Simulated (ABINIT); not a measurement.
# Dielectric calculation, with input and output: BaTiO3 (part 1 of 4)

- system: BaTiO3 (5 atoms in the cell)
- method: Kohn-Sham DFT of a periodic cell, LDA, PseudoDojo NC SR LDA v0.4.1 standard, no spin polarisation (ABINIT 10.8.3)

The structure derives from an entry of the Crystallography Open Database.

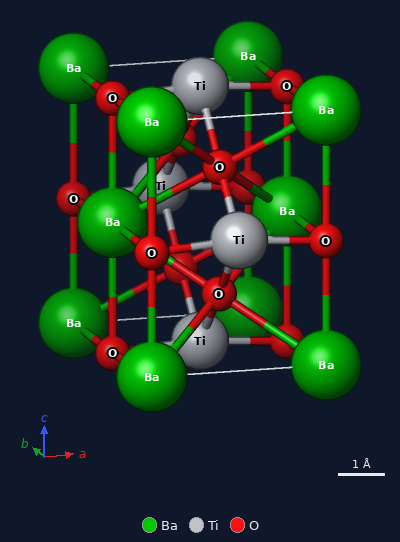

**Figure 1.** The input geometry (ball-and-stick view of the cell 2 times as large as that of the calculation, set on its symmetry axes, seen slightly off an axis). An atom can appear more than once, as a periodic image.

## Input file
```
# Datasets
ndtset 3

# Pseudopotentials
pp_dirpath "./"
pseudos "Ba.upf, Ti.upf, O.upf"

# Structure
acell 3*1.0
rprim
     7.5315034697     0.0000000000     0.0000000000
     0.0000000000     5.3609640430     5.3765542835
     0.0000000000    -5.3609640430     5.3765542835
ntypat 3
znucl 56 22 8
natom 5
typat 1 2 3 3 3
chkprim 0
chksymtnons 0
tolsym 1.0e-6
xred
            0.0            0.0            0.0
            1/2   0.5124000000   0.5124000000
            1/2   0.9918400000   0.5052400000
            1/2   0.5052400000   0.9918400000
            0.0   0.4874000000   0.4874000000

# Plane-wave basis
ecut 35.0

# k points
ngkpt 6 6 6
nshiftk 1
shiftk 0.0 0.0 0.0

# Exchange and correlation
ixc 7

# Bands and occupations
nband 20
occopt 1

# SCF cycle
nstep 80
diemac 6.0

# Output
prteig 0
prtebands 0
prtwf 0
prtden 0
prtpot 0

# Dataset 1: ground state
kptopt1 1
tolvrs1 1.0e-15
prtwf1 1

# Dataset 2: derivatives of the wave functions by k
iscf2 -3
rfelfd2 2
rfdir2 1 1 1
getwfk2 1
kptopt2 2
nqpt2 1
qpt2 0.0 0.0 0.0
tolwfr2 1.0e-18
prtwf2 1

# Dataset 3: response at q = 0 to electric field
rfelfd3 3
rfdir3 1 1 1
getwfk3 1
getddk3 2
kptopt3 2
nqpt3 1
qpt3 0.0 0.0 0.0
tolvrs3 1.0e-8
```

## File mrgddb.in
```
merged_DDB
BaTiO3
2
runo_DS1_DDB
runo_DS3_DDB
```

## File anaddb.abi
```
ddb_filepath "merged_DDB"
output_file "anaddb.abo"
outdata_prefix "ana"
asr 2
chneut 1
dipdip 1
dieflag 2
enunit 0
```

Hardware: 4 threads of Intel Xeon (Sapphire Rapids), 32 GiB of memory available, shared host.

Launched with:
```bash
mpirun --bind-to none -np 4 abinit run.abi > log 2>&1
mrgddb < mrgddb.in > mrgddb.log 2>&1
anaddb anaddb.abi > anaddb.log 2>&1
```

## The program's output
```
.Version 10.8.3 of ABINIT
 DATASET    1 : space group Am m 2 (# 38); Bravais oC (1-face-center ortho.)
================================================================================
 Values of the parameters that define the memory need for DATASET  1.
     intxc =       0    ionmov =       0      iscf =       7    lmnmax =       6
     lnmax =       6     mgfft =      45  mpssoang =       3    mqgrid =    3001
     natom =       5  nloc_mem =       1    nspden =       1   nspinor =       1
    nsppol =       1      nsym =       4    n1xccc =    2501    ntypat =       3
    occopt =       1   xclevel =       1
       mpw =        4318          nfft =       91125          nkpt =          52
================================================================================
================================================================================

 DATASET    2 : space group Am m 2 (# 38); Bravais oC (1-face-center ortho.)
================================================================================
 Values of the parameters that define the memory need for DATASET  2 (RF).
     intxc =       0      iscf =      -3    lmnmax =       6     lnmax =       6
     mgfft =      45  mpssoang =       3    mqgrid =    3001     natom =       5
  nloc_mem =       1    nspden =       1   nspinor =       1    nsppol =       1
      nsym =       4    n1xccc =    2501    ntypat =       3    occopt =       1
   xclevel =       1
      nfft =       91125          nkpt =         112
================================================================================
================================================================================

 DATASET    3 : space group Am m 2 (# 38); Bravais oC (1-face-center ortho.)
================================================================================
 Values of the parameters that define the memory need for DATASET  3 (RF).
     intxc =       0      iscf =       7    lmnmax =       6     lnmax =       6
     mgfft =      45  mpssoang =       3    mqgrid =    3001     natom =       5
  nloc_mem =       1    nspden =       1   nspinor =       1    nsppol =       1
      nsym =       4    n1xccc =    2501    ntypat =       3    occopt =       1
   xclevel =       1
      nfft =       91125          nkpt =         112
================================================================================
================================================================================

--------------------------------------------------------------------------------
------------- Echo of variables that govern the present computation ------------
--------------------------------------------------------------------------------
 -outvars: echo values of preprocessed input variables --------
            acell      1.0000000000E+00  1.0000000000E+00  1.0000000000E+00 Bohr
              amu      1.37327000E+02  4.78800000E+01  1.59994000E+01
          chkprim           0
      chksymtnons           0
           diemac      6.00000000E+00
             ecut      3.50000000E+01 Hartree
           getddk1          0
           getddk2          0
           getddk3          2
           getwfk1          0
           getwfk2          1
           getwfk3          1
             iscf1          7
             iscf2         -3
             iscf3          7
                       outvar_i_n : Printing only first  50 k-points.
              ixc           7
           jdtset        1    2    3
                       outvar_i_n : Printing only first  50 k-points.
           kptopt1          1
           kptopt2          2
           kptopt3          2
         kptrlatt        6    0    0      0    6    0      0    0    6
          kptrlen      4.51890208E+01
            natom           5
            nband1         20
            nband2         20
            nband3         20
           ndtset           3
            ngfft          45      45      45
             nkpt1         52
             nkpt2        112
             nkpt3        112
             nqpt1          0
             nqpt2          1
             nqpt3          1
            nstep          80
             nsym           4
           ntypat           3
        optdriver1          0
        optdriver2          1
        optdriver3          1
           prtden           0
        prtebands           0
           prteig           0
            prtwf1          1
            prtwf2          1
            prtwf3          0
           rfelfd1          0
           rfelfd2          2
           rfelfd3          3
            rprim      7.5315034697E+00  0.0000000000E+00  0.0000000000E+00
                       0.0000000000E+00  5.3609640430E+00  5.3765542835E+00
                       0.0000000000E+00 -5.3609640430E+00  5.3765542835E+00
          spgroup          38
           tolsym      1.00000000E-06
           tolvrs1     1.00000000E-15
           tolvrs2     0.00000000E+00
           tolvrs3     1.00000000E-08
           tolwfr1     0.00000000E+00
           tolwfr2     1.00000000E-18
           tolwfr3     0.00000000E+00
            typat      1  2  3  3  3
                       outvars : Printing only first  50 k-points.
           xangst      0.0000000000E+00  0.0000000000E+00  0.0000000000E+00
                       1.9927499986E+00 -3.4085978378E-16  2.9157097180E+00
                       1.9927499986E+00  1.3804355391E+00  4.2594171591E+00
                       1.9927499986E+00 -1.3804355391E+00  4.2594171591E+00
                       0.0000000000E+00 -5.9403946577E-19  2.7734522181E+00
            xcart      0.0000000000E+00  0.0000000000E+00  0.0000000000E+00
                       3.7657517348E+00 -6.4413163868E-16  5.5098928297E+00
                       3.7657517348E+00  2.6086451033E+00  8.0491318867E+00
                       3.7657517348E+00 -2.6086451033E+00  8.0491318867E+00
                       0.0000000000E+00 -1.1225718983E-18  5.2410651156E+00
             xred      0.0000000000E+00  0.0000000000E+00  0.0000000000E+00
                       5.0000000000E-01  5.1240000000E-01  5.1240000000E-01
                       5.0000000000E-01  9.9184000000E-01  5.0524000000E-01
                       5.0000000000E-01  5.0524000000E-01  9.9184000000E-01
                       0.0000000000E+00  4.8740000000E-01  4.8740000000E-01
            znucl       56.00000   22.00000    8.00000

================================================================================

 chkinp: Checking input parameters for consistency, jdtset=   1.

 chkinp: Checking input parameters for consistency, jdtset=   2.

 chkinp: Checking input parameters for consistency, jdtset=   3.

================================================================================
== DATASET  1 ==================================================================

--- !DatasetInfo
iteration_state: {dtset: 1, }
dimensions: {natom: 5, nkpt: 52, mband: 20, nsppol: 1, nspinor: 1, nspden: 1, mpw: 4318, }
cutoff_energies: {ecut:  35.0, pawecutdg:  -1.0, }
electrons: {nelect:   4.00000000E+01, charge:   0.00000000E+00, occopt:   1.00000000E+00, tsmear:   1.00000000E-02, }
meta: {optdriver: 0, ionmov: 0, optcell: 0, iscf: 7, paral_kgb: 0, }
...

 Exchange-correlation functional for the present dataset will be:
  LDA: Perdew-Wang 92 LSD fit to Ceperley-Alder data - ixc=7
  J.P.Perdew and Y.Wang, PRB 45, 13244 (1992)

 Real(R)+Recip(G) space primitive vectors, cartesian coordinates (Bohr,Bohr^-1):
 R(1)=  7.5315035  0.0000000  0.0000000  G(1)=  0.1327756  0.0000000  0.0000000
 R(2)=  0.0000000  5.3609640  5.3765543  G(2)=  0.0000000  0.0932668  0.0929964
 R(3)=  0.0000000 -5.3609640  5.3765543  G(3)=  0.0000000 -0.0932668  0.0929964
 Unit cell volume ucvol=  4.3416879E+02 bohr^3
 Angles (23,13,12)=  8.98336200E+01  9.00000000E+01  9.00000000E+01 degrees

 getcut: wavevector=  0.0000  0.0000  0.0000  ngfft=  45  45  45
         ecut(hartree)=     35.000   => boxcut(ratio)=   2.17604

--- Pseudopotential description ------------------------------------------------
- pspini: atom type   1  psp file is ./Ba.upf
  56.00000  10.00000  180309                  znucl, zion, pspdat
12 -1012 2 -1 1912                            pspcod,pspxc,lmax,lloc,mmax
     nproj     2     2     2

- pspini: atom type   2  psp file is ./Ti.upf
  22.00000  12.00000  180309                  znucl, zion, pspdat
12 -1012 2 -1 1568                            pspcod,pspxc,lmax,lloc,mmax
     nproj     2     2     2

- pspini: atom type   3  psp file is ./O.upf
   8.00000   6.00000  201201                  znucl, zion, pspdat
12 -1012 2 -1 926                             pspcod,pspxc,lmax,lloc,mmax
     nproj     2     2     1

   2.38488445E+03                                ecore*ucvol(ha*bohr**3)
--------------------------------------------------------------------------------

================================================================================

--- !BeginCycle
iteration_state: {dtset: 1, }
solver: {iscf: 7, nstep: 80, nline: 4, wfoptalg: 0, }
tolerances: {tolvrs: 1.00E-15, }
...

     iter   Etot(hartree)      deltaE(h)  residm     vres2
 ETOT  1  -136.78743076055    -1.368E+02 2.665E-01 1.379E+03
 ETOT  2  -133.50231529455     3.285E+00 7.416E-02 1.486E+04
 ETOT  3  -137.32406603349    -3.822E+00 6.124E-02 2.078E+02
 ETOT  4  -137.34364979357    -1.958E-02 9.971E-02 1.855E+02
 ETOT  5  -137.38259693271    -3.895E-02 4.810E-03 5.154E+01
 ETOT  6  -137.39181406984    -9.217E-03 3.190E-03 9.329E+00
 ETOT  7  -137.39228337276    -4.693E-04 4.313E-04 6.482E+00
 ETOT  8  -137.39371038901    -1.427E-03 1.993E-04 2.576E-01
 ETOT  9  -137.39381552806    -1.051E-04 4.588E-05 1.972E-02
 ETOT 10  -137.39382272840    -7.200E-06 3.202E-05 7.571E-03
 ETOT 11  -137.39382503190    -2.304E-06 7.007E-06 1.175E-03
 ETOT 12  -137.39382574857    -7.167E-07 5.307E-06 1.016E-04
 ETOT 13  -137.39382592465    -1.761E-07 1.077E-06 4.134E-05
 ETOT 14  -137.39382597686    -5.221E-08 9.176E-07 3.070E-05
 ETOT 15  -137.39382600410    -2.724E-08 1.893E-07 1.834E-06
 ETOT 16  -137.39382601194    -7.837E-09 1.637E-07 1.409E-06
 ETOT 17  -137.39382601512    -3.185E-09 3.491E-08 6.322E-07
 ETOT 18  -137.39382601627    -1.143E-09 2.983E-08 8.781E-07
 ETOT 19  -137.39382601676    -4.909E-10 6.510E-09 7.198E-07
 ETOT 20  -137.39382601707    -3.103E-10 5.523E-09 5.775E-08
 ETOT 21  -137.39382601714    -7.728E-11 1.219E-09 7.791E-08
 ETOT 22  -137.39382601719    -4.556E-11 1.026E-09 1.091E-08
 ETOT 23  -137.39382601721    -1.634E-11 2.312E-10 4.557E-09
 ETOT 24  -137.39382601721    -2.728E-12 1.922E-10 3.033E-09
 ETOT 25  -137.39382601721     2.188E-12 4.383E-11 1.935E-08
 ETOT 26  -137.39382601721    -7.844E-12 3.596E-11 5.054E-10
 ETOT 27  -137.39382601721     2.871E-12 8.477E-12 2.317E-11
 ETOT 28  -137.39382601722    -5.713E-12 6.852E-12 1.820E-10
 ETOT 29  -137.39382601721     2.473E-12 1.624E-12 6.918E-11
 ETOT 30  -137.39382601722    -4.405E-12 1.309E-12 1.059E-11
 ETOT 31  -137.39382601721     5.855E-12 3.125E-13 1.101E-13
 ETOT 32  -137.39382601721    -1.222E-12 2.509E-13 9.248E-14
 ETOT 33  -137.39382601721     3.894E-12 6.029E-14 1.969E-14
 ETOT 34  -137.39382601721    -4.036E-12 4.825E-14 8.231E-15
 ETOT 35  -137.39382601721     1.279E-12 1.167E-14 3.500E-15
 ETOT 36  -137.39382601722    -3.212E-12 9.313E-15 2.438E-15
 ETOT 37  -137.39382601722     9.948E-13 2.262E-15 1.354E-15
 ETOT 38  -137.39382601721     1.904E-12 1.802E-15 2.518E-16

 At SCF step   38       vres2   =  2.52E-16 < tolvrs=  1.00E-15 =>converged.

 Cartesian components of stress tensor (hartree/bohr^3)
  sigma(1 1)=  3.30087059E-04  sigma(3 2)=  0.00000000E+00
  sigma(2 2)=  3.24494632E-04  sigma(3 1)=  0.00000000E+00
  sigma(3 3)=  3.46179708E-04  sigma(2 1)=  0.00000000E+00

--- !ResultsGS
iteration_state: {dtset: 1, }
comment   : Summary of ground state results
lattice_vectors:
- [  7.5315035,   0.0000000,   0.0000000, ]
- [  0.0000000,   5.3609640,   5.3765543, ]
- [  0.0000000,  -5.3609640,   5.3765543, ]
lattice_lengths: [   7.53150,    7.59258,    7.59258, ]
lattice_angles: [ 89.834,  90.000,  90.000, ] # degrees, (23, 13, 12)
lattice_volume:   4.3416879E+02
convergence: {deltae:  1.904E-12, res2:  2.518E-16, residm:  1.802E-15, diffor: null, }
etotal    :  -1.37393826E+02
entropy   :   0.00000000E+00
fermie    :   2.29131550E-01
cartesian_stress_tensor: # hartree/bohr^3
- [  3.30087059E-04,   0.00000000E+00,   0.00000000E+00, ]
- [  0.00000000E+00,   3.24494632E-04,   0.00000000E+00, ]
- [  0.00000000E+00,   0.00000000E+00,   3.46179708E-04, ]
pressure_GPa:  -9.8145E+00
xred      :
- [  0.0000E+00,   0.0000E+00,   0.0000E+00, Ba]
- [  5.0000E-01,   5.1240E-01,   5.1240E-01, Ti]
- [  5.0000E-01,   9.9184E-01,   5.0524E-01,  O]
- [  5.0000E-01,   5.0524E-01,   9.9184E-01,  O]
- [  0.0000E+00,   4.8740E-01,   4.8740E-01,  O]
cartesian_forces: # hartree/bohr
- [ -0.00000000E+00,   5.76999299E-20,   3.19537967E-03, ]
- [ -0.00000000E+00,   1.62875244E-19,   4.75024939E-03, ]
- [ -0.00000000E+00,  -1.38106167E-03,  -6.17413166E-03, ]
- [ -0.00000000E+00,   1.38106167E-03,  -6.17413166E-03, ]
- [ -0.00000000E+00,  -2.97359789E-19,   4.40263426E-03, ]
force_length_stats: {min:   3.19537967E-03, max:   6.32670792E-03, mean:   5.00033583E-03, }
...

 Integrated electronic density in atomic spheres:
 ------------------------------------------------
 Atom  Sphere_radius  Integrated_density
    1        2.00000          5.26750702
    2        2.00000          9.40179365
    3        2.00000          6.18215782
    4        2.00000          6.18215782
    5        2.00000          6.18011088
================================================================================

 ----iterations are completed or convergence reached----
```
